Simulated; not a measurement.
**C₃H₈F₃HfN: one molecule under many settings**

Aim: run C₃H₈F₃HfN under a spread of inputs, and see what each costs and gives.

Computed with an electronic-structure code, Gaussian basis. Level: the settings change from run to run.

1 further run of the same task is left out (it didn't finish).

### 1 The geometry

The geometry comes from an earlier relaxation with PBE0-D4 in a triple-zeta def2 set; it is a stationary point, not always the lowest conformer. Hf takes a core potential in def2 sets; no spin-orbit term is included.

SMILES `CC[N](C)[Hf]([F])([F])[F]`, 16 atoms, charge 0, spin multiplicity 1.

Atoms are counted from 1 here; the program's logs count them from 0.

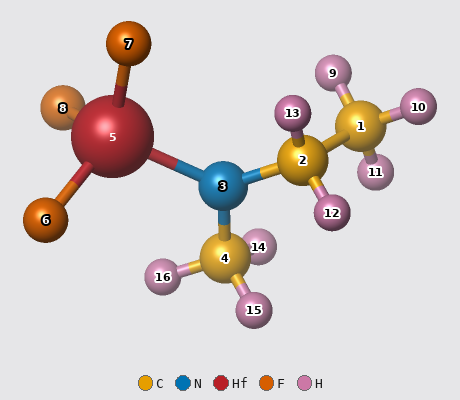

The geometry (carbon amber, nitrogen blue, hafnium red, fluorine orange, hydrogen pink); atoms are numbered from 1 in the order of the file.

### 2 SPW92/def2-SVP

Set apart from the defaults: a grid of angular degree 47, a point charge of 2.00 e beside it.

in.yaml reads:

```yaml
crystal:
  periodic: [false, false, false]
  atoms:
    - {symbol: C, position_ang: [1.916900, -0.795632, -0.209954]}
    - {symbol: C, position_ang: [1.006979, 0.083660, 0.633248]}
    - {symbol: N, position_ang: [-0.365729, 0.139759, 0.165868]}
    - {symbol: C, position_ang: [-1.107743, -1.095937, 0.308612]}
    - {symbol: Hf, position_ang: [-1.350780, 1.718160, -0.584613]}
    - {symbol: F, position_ang: [-2.857253, 2.057576, 0.549565]}
    - {symbol: F, position_ang: [-0.133777, 3.189267, -0.656826]}
    - {symbol: F, position_ang: [-2.027017, 1.225169, -2.307968]}
    - {symbol: H, position_ang: [1.938324, -0.449975, -1.246128]}
    - {symbol: H, position_ang: [2.936663, -0.768320, 0.181007]}
    - {symbol: H, position_ang: [1.591379, -1.837766, -0.206221]}
    - {symbol: H, position_ang: [1.019959, -0.268313, 1.675574]}
    - {symbol: H, position_ang: [1.410190, 1.101929, 0.648834]}
    - {symbol: H, position_ang: [-0.714429, -1.900317, -0.323126]}
    - {symbol: H, position_ang: [-1.106109, -1.442744, 1.350455]}
    - {symbol: H, position_ang: [-2.157536, -0.956507, 0.021684]}
basis:
  gaussian: {orbitals: def2-SVP, final_grid: {core_spheres: 20, valence_spheres: 16, degree: 47}, point_charges: [{charge: 2.00, position_ang: [6.900, 0.927, 0.525]}]}
hamiltonian: {xc: {name: SPW92}}
output: {forces: true}
```

On the command line:

```
> dft run in.yaml --threads 2 --pin off --events-out ev --progress --plain --max-ram 22528MiB --backend cpu
```

Log:

```text
Functional definition: SPW92
  name "SPW92"
  cite "Dirac, Proc. Camb. Phil. Soc. 26, 376 (1930) doi:10.1017/S0305004100016108"
  cite "Slater, Phys. Rev. 81, 385 (1951) doi:10.1103/PhysRev.81.385"
  cite "Perdew & Wang, Phys. Rev. B 45, 13244 (1992) doi:10.1103/PhysRevB.45.13244"
  exchange = slater_x
  correlation = pw_c
1868 factors; their error is unknown
mean field evaluation 1: about -14070.0421 eV, gradient 9.4e1 eV
mean field evaluation 2: about -13951.7838 eV, gradient 2.5e2 eV
mean field evaluation 4: about -14088.6902 eV, gradient 2.1e1 eV
mean field evaluation 8: about -14089.5374 eV, gradient 2.3e-1 eV
mean field evaluation 16: about -14089.4136 eV, gradient 6.6e-3 eV
mean field -14089.41364070 eV, -517.7764011482 hartree, gradient 3.0e-5 eV, S^2 0.000000; 0 other end points of the search recorded, 0 dependent functions left out
the calculation of the forces begins
reference -14089.41371290 eV, -517.7764038016 hartree; 36, 36 occupied and 134, 134 virtual orbitals, 1868 factors
Total energy: -14089.41371290 eV, -517.7764038016 hartree
Atom 0 at     1.916900    -0.795632    -0.209954 Å, force    -0.536304     0.496961     0.327119 eV/Å
Atom 1 at     1.006979     0.083660     0.633248 Å, force    -0.789153    -0.344300    -0.764687 eV/Å
Atom 2 at    -0.365729     0.139759     0.165868 Å, force     0.756575    -0.389972     0.239612 eV/Å
Atom 3 at    -1.107743    -1.095937     0.308612 Å, force     0.459477     0.779210    -0.065380 eV/Å
Atom 4 at    -1.350780     1.718160    -0.584613 Å, force    -1.031464     0.491042    -0.307215 eV/Å
Atom 5 at    -2.857253     2.057576     0.549565 Å, force     0.425446    -0.164201    -0.202584 eV/Å
Atom 6 at    -0.133777     3.189267    -0.656826 Å, force     0.182698    -0.148607     0.059406 eV/Å
Atom 7 at    -2.027017     1.225169    -2.307968 Å, force     0.245058     0.004209     0.358674 eV/Å
Atom 8 at     1.938324    -0.449975    -1.246128 Å, force    -0.054031     0.179783    -0.637375 eV/Å
Atom 9 at     2.936663    -0.768320     0.181007 Å, force     0.775591    -0.060994     0.322319 eV/Å
Atom 10 at     1.591379    -1.837766    -0.206221 Å, force    -0.166317    -0.613057    -0.012805 eV/Å
Atom 11 at     1.019959    -0.268313     1.675574 Å, force     0.033548    -0.244428     0.642553 eV/Å
Atom 12 at     1.410190     1.101929     0.648834 Å, force     0.190829     0.688204     0.007484 eV/Å
Atom 13 at    -0.714429    -1.900317    -0.323126 Å, force     0.192626    -0.506468    -0.391527 eV/Å
Atom 14 at    -1.106109    -1.442744     1.350455 Å, force    -0.043927    -0.204087     0.595885 eV/Å
Atom 15 at    -2.157536    -0.956507     0.021684 Å, force    -0.578169     0.042140    -0.153665 eV/Å
Dipole moment:    -0.151792    -0.463457     0.163394 e Å
```

Run time: 3.8 s. Hardware: 2 threads of AMD EPYC 7R13, shared host.

Largest force 1.183 eV/Å, dipole 2.47 D.

### 3 revPBE/ANO-RCC-VTZP

Set apart from the defaults: D3(BJ) dispersion.

Edit in.yaml of step 2 so:

```diff
@@ -20,4 +20,4 @@
 basis:
-  gaussian: {orbitals: def2-SVP, final_grid: {core_spheres: 20, valence_spheres: 16, degree: 47}, point_charges: [{charge: 2.00, position_ang: [6.900, 0.927, 0.525]}]}
-hamiltonian: {xc: {name: SPW92}}
+  gaussian: {orbitals: ANO-RCC-VTZP}
+hamiltonian: {xc: {name: revPBE}, dispersion: d3bj}
 output: {forces: true}
```

On the command line:

```
> dft run in.yaml --threads 2 --pin off --events-out ev --progress --plain --max-ram 22528MiB --backend cuda --devices 0, --max-vram 18GiB
```

Log:

```text
Functional definition: revPBE
  name "revPBE"
  cite "Zhang & Yang, Phys. Rev. Lett. 80, 890 (1998) doi:10.1103/PhysRevLett.80.890"
  cite "Perdew, Burke & Ernzerhof, Phys. Rev. Lett. 77, 3865 (1996) doi:10.1103/PhysRevLett.77.3865"
  parameter kappa = 1.245
  parameter beta = 0.06672455060314922
  exchange = pbe_x(kappa = kappa, mu = beta*pi^2/3)
  correlation = pbe_c(beta = beta)
2936 factors; their error is unknown
mean field evaluation 1: about -423240.3405 eV, gradient 1.3e2 eV
mean field evaluation 2: about -423002.7228 eV, gradient 4.1e2 eV
mean field evaluation 4: about -423264.3325 eV, gradient 3.8e1 eV
mean field evaluation 8: about -423265.8530 eV, gradient 7.4e-1 eV
mean field evaluation 16: about -423265.8083 eV, gradient 4.4e-3 eV
mean field -423265.80831982 eV, -15554.7315558843 hartree, gradient 4.7e-5 eV, S^2 0.000000; 0 other end points of the search recorded, 0 dependent functions left out
the calculation of the forces begins
reference -423265.80843762 eV, -15554.7315602131 hartree; 66, 66 occupied and 360, 360 virtual orbitals, 2936 factors
Total energy: -423266.68146477 eV, -15554.7636433692 hartree
Relativity: scalar
Atom 0 at     1.916900    -0.795632    -0.209954 Å, force     0.126645    -0.124268    -0.109671 eV/Å
Atom 1 at     1.006979     0.083660     0.633248 Å, force     0.192017     0.126933     0.170365 eV/Å
Atom 2 at    -0.365729     0.139759     0.165868 Å, force    -0.251599     0.433764    -0.194776 eV/Å
Atom 3 at    -1.107743    -1.095937     0.308612 Å, force    -0.198075    -0.242998     0.008089 eV/Å
Atom 4 at    -1.350780     1.718160    -0.584613 Å, force     0.125623    -0.050102     0.044694 eV/Å
Atom 5 at    -2.857253     2.057576     0.549565 Å, force    -0.135620     0.030677     0.103647 eV/Å
Atom 6 at    -0.133777     3.189267    -0.656826 Å, force     0.079299     0.116172    -0.010846 eV/Å
Atom 7 at    -2.027017     1.225169    -2.307968 Å, force    -0.060049    -0.046737    -0.155891 eV/Å
Atom 8 at     1.938324    -0.449975    -1.246128 Å, force    -0.001264     0.069260    -0.203633 eV/Å
Atom 9 at     2.936663    -0.768320     0.181007 Å, force     0.209973     0.004833     0.077917 eV/Å
Atom 10 at     1.591379    -1.837766    -0.206221 Å, force    -0.055169    -0.199947    -0.002264 eV/Å
Atom 11 at     1.019959    -0.268313     1.675574 Å, force    -0.000803    -0.071636     0.216678 eV/Å
Atom 12 at     1.410190     1.101929     0.648834 Å, force     0.070490     0.185693     0.009710 eV/Å
Atom 13 at    -0.714429    -1.900317    -0.323126 Å, force     0.079203    -0.168089    -0.123926 eV/Å
Atom 14 at    -1.106109    -1.442744     1.350455 Å, force     0.004661    -0.079629     0.219728 eV/Å
Atom 15 at    -2.157536    -0.956507     0.021684 Å, force    -0.185332     0.016075    -0.049820 eV/Å
Dipole moment:     0.356859    -0.445350     0.222210 e Å
```

Wall time 12 s (1 × H100 (card shared with other runs) with 2 threads of AMD EPYC 7R13, shared host); peak host memory 1.4 GiB.

Largest force 0.538 eV/Å, dipole 2.94 D.

### 4 B2GP-PLYP/def2-TZVP

This run has coordinates scaled by 0.92.

in.yaml reads:

```yaml
crystal:
  periodic: [false, false, false]
  atoms:
    - {symbol: C, position_ang: [1.763548, -0.731981, -0.193158]}
    - {symbol: C, position_ang: [0.926421, 0.076968, 0.582588]}
    - {symbol: N, position_ang: [-0.336471, 0.128578, 0.152598]}
    - {symbol: C, position_ang: [-1.019124, -1.008262, 0.283923]}
    - {symbol: Hf, position_ang: [-1.242718, 1.580708, -0.537844]}
    - {symbol: F, position_ang: [-2.628673, 1.892970, 0.505600]}
    - {symbol: F, position_ang: [-0.123075, 2.934125, -0.604280]}
    - {symbol: F, position_ang: [-1.864856, 1.127155, -2.123331]}
    - {symbol: H, position_ang: [1.783258, -0.413977, -1.146438]}
    - {symbol: H, position_ang: [2.701730, -0.706855, 0.166526]}
    - {symbol: H, position_ang: [1.464069, -1.690744, -0.189723]}
    - {symbol: H, position_ang: [0.938363, -0.246848, 1.541528]}
    - {symbol: H, position_ang: [1.297375, 1.013775, 0.596927]}
    - {symbol: H, position_ang: [-0.657275, -1.748292, -0.297276]}
    - {symbol: H, position_ang: [-1.017620, -1.327325, 1.242419]}
    - {symbol: H, position_ang: [-1.984933, -0.879986, 0.019949]}
basis:
  gaussian: {orbitals: def2-TZVP}
hamiltonian: {xc: {name: B2GP-PLYP}}
```

The command is unchanged.

Log:

```text
Functional definition: B2GP-PLYP
  name "B2GP-PLYP"
  cite "Karton, Tarnopolsky, Lamère, Schatz & Martin, J. Phys. Chem. A 112, 12868 (2008) doi:10.1021/jp801805p"
  cite "Becke, Phys. Rev. A 38, 3098 (1988) doi:10.1103/PhysRevA.38.3098"
  cite "Lee, Yang & Parr, Phys. Rev. B 37, 785 (1988) doi:10.1103/PhysRevB.37.785"
  parameter a = 0.65
  parameter c = 0.36
  exchange = (1 - a)*b88_x + a*exact_x
  correlation = (1 - c)*lyp_c + c*(mp2_os + mp2_ss)
2162 factors; integrals over basis functions are off by at most 1.2e-3 eV
mean field evaluation 1: about -14151.8161 eV, gradient 8.4e1 eV
mean field evaluation 2: about -14152.0117 eV, gradient 8.4e1 eV
mean field evaluation 4: about -14164.0834 eV, gradient 7.5e0 eV
mean field evaluation 8: about -14164.2162 eV, gradient 7.6e-1 eV
mean field evaluation 16: about -14164.2174 eV, gradient 3.4e-4 eV
mean field -14164.21736221 eV, -520.5253872100 hartree, gradient 9.2e-7 eV, S^2 0.000000; 0 other end points of the search recorded, 0 dependent functions left out
7 core orbitals not correlated: weight in the atoms' cores, before any rotation towards them, 1.000 or more for the frozen orbitals, at most 0.000 for the correlated occupied ones
reference -14164.21751321 eV, -520.5253927592 hartree; 29, 29 occupied and 269, 269 virtual orbitals, 2162 factors
second order -54.30914235 eV of doubles, -0.00000000 eV of singles
Total energy: -14183.76880446 eV, -521.2438894601 hartree
```

It took 2.9 s on 1 × H100 (card shared with other runs) with 2 threads of AMD EPYC 7R13, shared host; peak host memory 1.5 GiB.

### 5 RPBE/def2-TZVPD

Set apart from the defaults: atoms shaken by 0.15 Å, D4 dispersion, high accuracy.

in.yaml reads:

```yaml
crystal:
  periodic: [false, false, false]
  atoms:
    - {symbol: C, position_ang: [1.826757, -0.664521, 0.070939]}
    - {symbol: C, position_ang: [0.874507, -0.179721, 0.473047]}
    - {symbol: N, position_ang: [-0.294408, 0.274829, 0.398180]}
    - {symbol: C, position_ang: [-1.051551, -1.035680, 0.178279]}
    - {symbol: Hf, position_ang: [-1.445594, 1.854698, -0.393462]}
    - {symbol: F, position_ang: [-2.551819, 1.899137, 0.782912]}
    - {symbol: F, position_ang: [-0.281926, 3.313973, -0.739191]}
    - {symbol: F, position_ang: [-1.960618, 1.329924, -2.467524]}
    - {symbol: H, position_ang: [1.932858, -0.474313, -1.338586]}
    - {symbol: H, position_ang: [2.758155, -0.669557, 0.016694]}
    - {symbol: H, position_ang: [1.568231, -1.766299, -0.043759]}
    - {symbol: H, position_ang: [1.005219, -0.113228, 1.861770]}
    - {symbol: H, position_ang: [1.256862, 1.300570, 0.615265]}
    - {symbol: H, position_ang: [-0.516471, -1.696301, -0.514483]}
    - {symbol: H, position_ang: [-1.274315, -1.351352, 1.345825]}
    - {symbol: H, position_ang: [-2.095009, -1.181010, 0.100112]}
basis:
  gaussian: {orbitals: def2-TZVPD}
hamiltonian: {xc: {name: RPBE}, dispersion: d4}
accuracy: high
output: {forces: true}
```

The command is unchanged.

Log:

```text
Functional definition: RPBE
  name "RPBE"
  cite "Hammer, Hansen & Nørskov, Phys. Rev. B 59, 7413 (1999) doi:10.1103/PhysRevB.59.7413"
  cite "Perdew, Burke & Ernzerhof, Phys. Rev. Lett. 77, 3865 (1996) doi:10.1103/PhysRevLett.77.3865"
  parameter kappa = 0.804
  parameter beta = 0.06672455060314922
  exchange = rpbe_x(kappa = kappa, mu = beta*pi^2/3)
  correlation = pbe_c(beta = beta)
6435 factors; integrals over basis functions are off by at most 1.9e-6 eV
mean field evaluation 1: about -14153.8187 eV, gradient 1.3e2 eV
mean field evaluation 2: about -13753.9984 eV, gradient 4.0e2 eV
mean field evaluation 4: about -14181.6949 eV, gradient 6.2e1 eV
mean field evaluation 8: about -14189.0672 eV, gradient 7.0e-1 eV
mean field evaluation 16: about -14189.0623 eV, gradient 5.1e-4 eV
mean field -14189.06233875 eV, -521.4384232572 hartree, gradient 7.2e-8 eV, S^2 0.000000; 0 other end points of the search recorded, 0 dependent functions left out
the calculation of the forces begins
reference -14189.06234566 eV, -521.4384235111 hartree; 36, 36 occupied and 347, 347 virtual orbitals, 6435 factors
Total energy: -14190.43137503 eV, -521.4887344123 hartree
Atom 0 at     1.826757    -0.664521     0.070939 Å, force    10.243885   -13.711385   -13.921564 eV/Å
Atom 1 at     0.874507    -0.179721     0.473047 Å, force    -9.298390    17.348088    15.494982 eV/Å
Atom 2 at    -0.294408     0.274829     0.398180 Å, force    -9.978319    -0.221313    -4.381297 eV/Å
Atom 3 at    -1.051551    -1.035680     0.178279 Å, force    -0.845188    -0.447730     3.975929 eV/Å
Atom 4 at    -1.445594     1.854698    -0.393462 Å, force    12.001561    -3.358178   -15.075137 eV/Å
Atom 5 at    -2.551819     1.899137     0.782912 Å, force   -11.783192     0.906104    12.105401 eV/Å
Atom 6 at    -0.281926     3.313973    -0.739191 Å, force     0.319394     1.119730     0.391694 eV/Å
Atom 7 at    -1.960618     1.329924    -2.467524 Å, force     0.166669     0.593854     2.806332 eV/Å
Atom 8 at     1.932858    -0.474313    -1.338586 Å, force    -0.699498    -0.165274     1.532470 eV/Å
Atom 9 at     2.758155    -0.669557     0.016694 Å, force     8.452305     0.948056     1.565360 eV/Å
Atom 10 at     1.568231    -1.766299    -0.043759 Å, force     0.609881    -0.472436    -0.039899 eV/Å
Atom 11 at     1.005219    -0.113228     1.861770 Å, force     0.410045    -1.048589    -1.361239 eV/Å
Atom 12 at     1.256862     1.300570     0.615265 Å, force     0.719029    -1.675742     0.053571 eV/Å
Atom 13 at    -0.516471    -1.696301    -0.514483 Å, force    -0.186694    -0.275329     0.461273 eV/Å
Atom 14 at    -1.274315    -1.351352     1.345825 Å, force     1.813926    -0.596039    -1.882487 eV/Å
Atom 15 at    -2.095009    -1.181010     0.100112 Å, force    -1.945414     1.056183    -1.725387 eV/Å
Dipole moment:    -0.254788    -0.277350     0.574445 e Å
```

Wall time 13 s (1 × H100 (card shared with other runs) with 2 threads of AMD EPYC 7R13, shared host); peak host memory 1.6 GiB.

Largest force 25.050 eV/Å, dipole 3.30 D.

### 6 PBE0-DH/def2-TZVP

Options: charge +1, multiplicity 2, coordinates scaled by 1.05, high accuracy.

in.yaml reads:

```yaml
crystal:
  periodic: [false, false, false]
  atoms:
    - {symbol: C, position_ang: [2.012745, -0.835413, -0.220452]}
    - {symbol: C, position_ang: [1.057328, 0.087844, 0.664910]}
    - {symbol: N, position_ang: [-0.384016, 0.146747, 0.174161]}
    - {symbol: C, position_ang: [-1.163130, -1.150733, 0.324043]}
    - {symbol: Hf, position_ang: [-1.418319, 1.804068, -0.613844]}
    - {symbol: F, position_ang: [-3.000116, 2.160455, 0.577044]}
    - {symbol: F, position_ang: [-0.140465, 3.348730, -0.689668]}
    - {symbol: F, position_ang: [-2.128368, 1.286427, -2.423367]}
    - {symbol: H, position_ang: [2.035240, -0.472474, -1.308435]}
    - {symbol: H, position_ang: [3.083496, -0.806736, 0.190057]}
    - {symbol: H, position_ang: [1.670948, -1.929654, -0.216532]}
    - {symbol: H, position_ang: [1.070957, -0.281728, 1.759352]}
    - {symbol: H, position_ang: [1.480700, 1.157025, 0.681276]}
    - {symbol: H, position_ang: [-0.750151, -1.995333, -0.339283]}
    - {symbol: H, position_ang: [-1.161414, -1.514881, 1.417978]}
    - {symbol: H, position_ang: [-2.265413, -1.004332, 0.022768]}
basis:
  gaussian: {orbitals: def2-TZVP}
total_charge: 1
magnetization: {spin_polarized: true, initial_magnetization: 1}
hamiltonian: {xc: {name: PBE0-DH}}
accuracy: high
```

Same command.

Log:

```text
Functional definition: PBE0-DH
  name "PBE0-DH"
  cite "Brémond & Adamo, J. Chem. Phys. 135, 024106 (2011) doi:10.1063/1.3604569"
  cite "Perdew, Burke & Ernzerhof, Phys. Rev. Lett. 77, 3865 (1996) doi:10.1103/PhysRevLett.77.3865"
  parameter a = 1/2
  parameter c = 1/8
  exchange = (1 - a)*pbe_x + a*exact_x
  correlation = (1 - c)*pbe_c + c*(mp2_os + mp2_ss)
5651 factors; integrals over basis functions are off by at most 7.7e-6 eV
mean field evaluation 1: about -14153.6039 eV, gradient 6.9e1 eV
mean field evaluation 2: about -14153.7184 eV, gradient 6.9e1 eV
mean field evaluation 4: about -14169.2735 eV, gradient 1.4e1 eV
mean field evaluation 8: about -14170.1656 eV, gradient 5.8e-1 eV
mean field evaluation 16: about -14170.1912 eV, gradient 5.0e-3 eV
mean field evaluation 32: about -14170.1912 eV, gradient 6.3e-7 eV
mean field -14170.19119041 eV, -520.7449213472 hartree, gradient 3.1e-8 eV, S^2 0.758750; 0 other end points of the search recorded, 0 dependent functions left out
7 core orbitals not correlated: weight in the atoms' cores, before any rotation towards them, 1.000 or more for the frozen orbitals, at most 0.000 for the correlated occupied ones
reference -14170.19119366 eV, -520.7449214664 hartree; 29, 28 occupied and 269, 270 virtual orbitals, 5651 factors
second order -57.49874843 eV of doubles, -0.00000000 eV of singles
Total energy: -14177.37853721 eV, -521.0090514702 hartree
```

Run time: 14 s. Hardware: 1 × H100 (card shared with other runs) with 2 threads of AMD EPYC 7R13, shared host; peak host memory 3 GiB.

⟨S²⟩ 0.759.

[end of part 1 of 2]
